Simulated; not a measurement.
# Sb: single-point calculation

- system: Sb (R-3m, 2 atoms in the cell)
- method: DFT PBE, scalar-relativistic, plane waves, PAW, no spin polarisation

The structure derives from an entry of the Crystallography Open Database. It belongs to a series of runs on one base structure; here: strain +0.025 along x and y, -0.050 along z, atoms carried along. Figures and captions count atoms from 1; the log counts them from 0 in places.

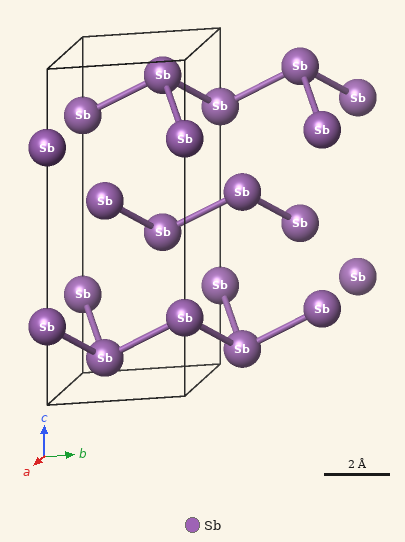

Fig. 1: The structure (ball-and-stick view of the cell 3 times as large as that of the calculation, set on its symmetry axes, repeated 1 × 2 × 1, seen slightly off an axis). An atom can appear more than once, as a periodic image.

### Results in brief

```json
{"quantity": "outcome", "value": "converged"}
{"quantity": "space group (tolerance 0.01 Å)", "value": "R-3m (166)"}
{"quantity": "electrons treated", "value": "30"}
{"quantity": "free energy", "value": "−12968.9262 eV"}
{"quantity": "Fermi energy", "value": "10.017 eV"}
{"quantity": "gap on the k-point mesh", "value": "none (metallic)"}
{"quantity": "pressure", "value": "2.59 GPa"}
{"quantity": "largest force (length of the vector)", "value": "0.306 eV/Å"}
{"quantity": "hardware", "value": "1 thread of Arm Neoverse V2, 24 GiB of memory available, shared host"}
{"quantity": "wall time", "value": "13 s"}
{"quantity": "peak memory", "value": "0.42 GiB"}
```

### Input
```yaml
crystal:
  lattice:
    - [2.2043653403, 1.2726909226, 3.5568]
    - [-2.2043653403, 1.2726909226, 3.5568]
    - [0.0, -2.5453818452, 3.5568]
  atoms:
    - { symbol: Sb, position: [0.23364, 0.23364, 0.23364] }
    - { symbol: Sb, position: [0.76636, 0.76636, 0.76636] }
basis:
  ecutwfc: 420
kpoints:
  mp_grid: { grid: [12, 12, 12] }
hamiltonian:
  xc: pbe
scf:
  occupations: { method: gaussian, width: 0.15 }
output:
  forces: true
  stress: true
  eigenvalues: true
  write_density: true
  write_potential: true
  elf: true
  volumetric_format: npy
```

Launched with:
```bash
dft run input.yaml --threads 1 --pin off --max-ram 2560MiB --backend cpu --events-out ev --progress --plain --runs-dir out
```

### Output
```
Engine: dft, aarch64-unknown-linux-gnu
Pseudopotentials: kind: paw
Pseudopotential: Sb, paw, valence charge 15, recommended cutoff 420 eV (normal), Sb.paw
Functional definition: PBE
  parameter kappa = 0.804
  parameter beta = 0.06672455060314922
  exchange = pbe_x(kappa = kappa, mu = beta*pi^2/3)
  correlation = pbe_c(beta = beta)
Crystal: 2 atoms, lattice volume = 59.871 Å³
Basis set: ecut = 420 eV, 1205 PW (Γ), exchange–correlation on 60×60×60 points (8 copies of the dense FFT grid, shifted against one another)
Bands: 19, of which v1, the nominal top of the filled ones, is band 15 counted from 1 (14 counted from 0)
Symmetry: 12 space group operations
Space group: R-3m (ITA 166), of the structure as read, at distance tolerance 3.9e-5 Å
k-points: 189 of 1728
Non-local potential: Sb, projectors of the file, l = 0: 2, l = 1: 2, l = 2: 2, l = 3: 2
PAW form: soft (Blöchl's): semilocal exchange-correlation on the pseudo side does not see the compensation charge
PAW one-centre angular grid: Sb, 590 points (default); XC on 64 Gauss nodes
Initial density: superposition of atomic densities (neutral atoms: chi_scale 0, normalization atom), corrected by the library's trained network
Initial wavefunctions: pseudopotential atomic-orbital guess
Functional: x = pbe(κ = 0.804, μ = 0.2195149727645171), c = pbe(β = 0.06672455060314922)
SCF iter   1: F=—  HF=-12968.928043 eV  |F-HF|=—  |Δ(HF+E_count)|=         —  Δρ=1.76e-3  dr2=2.36e-3  ethr=1.77e-3  ⟨swp⟩=5.9  Hψ=17842  notcnv=0
preconditioner: auto → Kerker (q_TF=auto, 2.432 Å⁻¹)  [metal: Δε(μ)=0.095 eV  Ē_g=8.690 eV  σ=0.150 eV  W_gap=0.34  n_scr=14 (ndim 8)  ℏωp=15.2 eV  f_vac=0.001  D(μ)=0.23/eV (n_scr^D=0)]
SCF iter   2: F=—  HF=-12968.926250 eV  |F-HF|=—  |Δ(HF+E_count)|=   1.79e-3  Δρ=9.70e-4  dr2=6.08e-4  ethr=7.86e-6  ⟨swp⟩=2.8  Hψ=8231  notcnv=0
SCF iter   3: F=—  HF=-12968.926237 eV  |F-HF|=—  |Δ(HF+E_count)|=   1.33e-5  Δρ=3.02e-4  dr2=5.58e-5  ethr=2.03e-6  ⟨swp⟩=2.9  Hψ=6389  notcnv=0
SCF iter   4: F=—  HF=-12968.926228 eV  |F-HF|=—  |Δ(HF+E_count)|=   9.36e-6  Δρ=1.08e-4  dr2=7.86e-6  ethr=1.86e-7  ⟨swp⟩=3.0  Hψ=6447  notcnv=0
SCF iter   5: F=—  HF=-12968.926227 eV  |F-HF|=—  |Δ(HF+E_count)|=   7.71e-7  Δρ=2.56e-5  dr2=5.38e-7  ethr=2.62e-8  ⟨swp⟩=2.4  Hψ=6214  notcnv=0
SCF iter   6: F=-12968.926227 eV  HF=-12968.926227 eV  |F-HF|=1.94e-8  |Δ(HF+E_count)|=   2.91e-7  Δρ=6.92e-6  dr2=3.80e-8  ethr=3.33e-10  ⟨swp⟩=10.7  Hψ=26083  notcnv=0
SCF 1 converged in 6 iterations: F = -12968.926227 eV  dr2 = 3.80e-8
  greatest PAW one-centre occupation: 0.996 electrons in one spin orbital (limit 2), on the Sb atom at site 1 (counted from 0), in its partial waves of l = 2
SCF converged after 6 iterations
Free energy (F): -12968.926227 eV
Harris-Foulkes:  -12968.926227 eV  (|F-HF|=1.94e-8)
Internal energy: -12968.923579 eV  (E = F + TS)
E sigma→0 (E₀):  -12968.924903 eV
Entropy (-TS):   -0.002648 eV (-1.324 meV/atom)
Fermi energy:    10.017150 eV
--- Per-component energies (eV) ---
  E_band       = -335.121830
  E_kinetic    = 414.161687
  E_local      = -3172.190849  (includes V_loc(G=0)·N_el)
  E_nonlocal   = 724.406377
  E_hartree    = 1439.948999
  E_xc         = -277.056928
  E_vxc        = -192.725945  (∫ρ·V_xc dr)
  E_paw        = -9150.609045  (= ΣΔE_a)
  E_vpaw       = -988.670930  (= ΣTr[D̂ρ^β])
  E_aug_tail   = -0.000003  (compensation charges beyond the density's cutoff)
  E_ewald      = -2947.583817
  E_smearing   = -0.002648  (= −TS)
  E_closure    = 0.000000  (closes the sum)
  Σ components = -12968.926227   (vs F -12968.926227, Δ=0.00e0)
--- Forces (eV/Å), atoms counted from 1 ---
  atom   1  Sb     0.00000000     0.00000000     0.30568068
  atom   2  Sb    -0.00000000    -0.00000000    -0.30568068
  max |Σ_I F_I| component: 5.55e-17 eV/Å
--- Stress (GPa, compression-positive) ---
        1.745247       0.000000      -0.000000
        0.000000       1.745247      -0.000000
       -0.000000      -0.000000       4.265285
  P = ⅓ Tr σ = 2.5853 GPa (25.853 kbar)
--- Band table (eV; the first three rows and the last of 189) ---
  k-point 0: bands = ["-19.2553", "-19.2553", "-19.1715", "-19.1715", "-19.1363", "-19.0570", "-19.0570", "-19.0516", "-18.9766", "-18.9766", "-2.5395", "5.4769", "8.1342", "8.1342", "8.6855", "12.3812", "13.0067", "13.0067", "15.0336"]
  k-point 1: bands = ["-19.2524", "-19.2515", "-19.1698", "-19.1691", "-19.1346", "-19.0589", "-19.0582", "-19.0536", "-18.9802", "-18.9798", "-2.4644", "5.0685", "8.1328", "8.3536", "8.7144", "12.2656", "12.8081", "12.8313", "14.8389"]
  k-point 2: bands = ["-19.2441", "-19.2403", "-19.1651", "-19.1622", "-19.1297", "-19.0645", "-19.0633", "-19.0584", "-18.9905", "-18.9891", "-2.2397", "4.1694", "8.1356", "8.5717", "8.9338", "11.9020", "12.2843", "12.3969", "14.7108"]
  k-point 188: bands = ["-19.1997", "-19.1997", "-19.1488", "-19.1488", "-19.1126", "-19.0738", "-19.0712", "-19.0712", "-19.0384", "-19.0384", "-0.7246", "1.2966", "8.6188", "8.6188", "9.2457", "9.9651", "9.9651", "10.9088", "17.6560"]
```

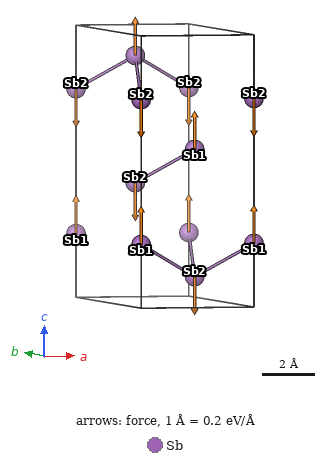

Fig. 2: Forces on the atoms as orange arrows (ball-and-stick view of the cell 3 times as large as that of the calculation, set on its symmetry axes, seen at an oblique angle; atoms are numbered from 1 in the order of the input). The largest act on Sb1, Sb2 (0.31 eV/Å). The geometry is not a stationary point of this energy.

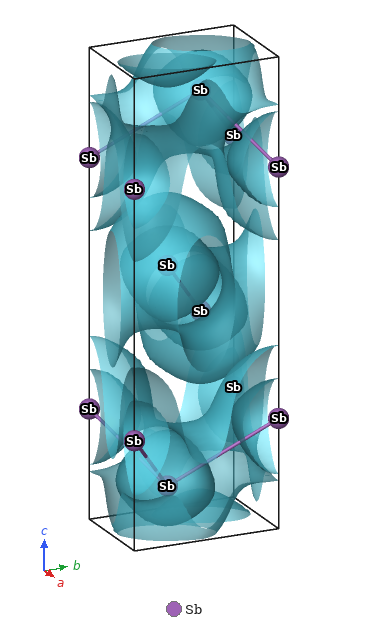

Fig. 3: Isosurface of the electron localisation function at 0.4 (cyan), seen slightly off an axis. Core shells and regions of very low density are left out. Sticks mark near contacts. The outline is the cell set on symmetry axes. The ELF exceeds this value in sheets that run through the cell in two directions, counted in one cell of 6 atoms. Profiles from the grid: Sb–Sb (2.92 Å): the ELF peaks at about 0.65 between the atoms. Core electrons are frozen (PAW), so the fields are smoothed inside the atomic spheres.

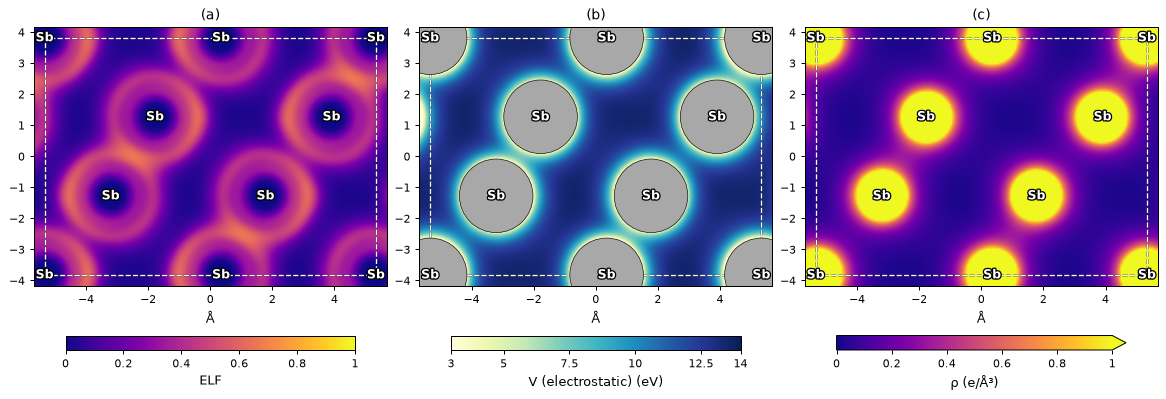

Fig. 4: (a) ELF; (b) electrostatic potential (local pseudopotential plus Hartree) felt by an electron; (c) valence electron density on the (110) plane of the conventional cell. Grey discs, where drawn, cover atomic cores. Sb–Sb (2.92 Å): the density is about 0.34 e/Å³ at the midpoint; the ELF peaks at about 0.65 between the atoms. Away from the nuclei the density in this plane falls to 0.02 e/Å³ at its lowest. Outside the cores the potential energy rises away from the atoms and is highest about 2.5 Å from the nearest atoms; outside the discs it spans about 10 eV, and its zero is arbitrary.
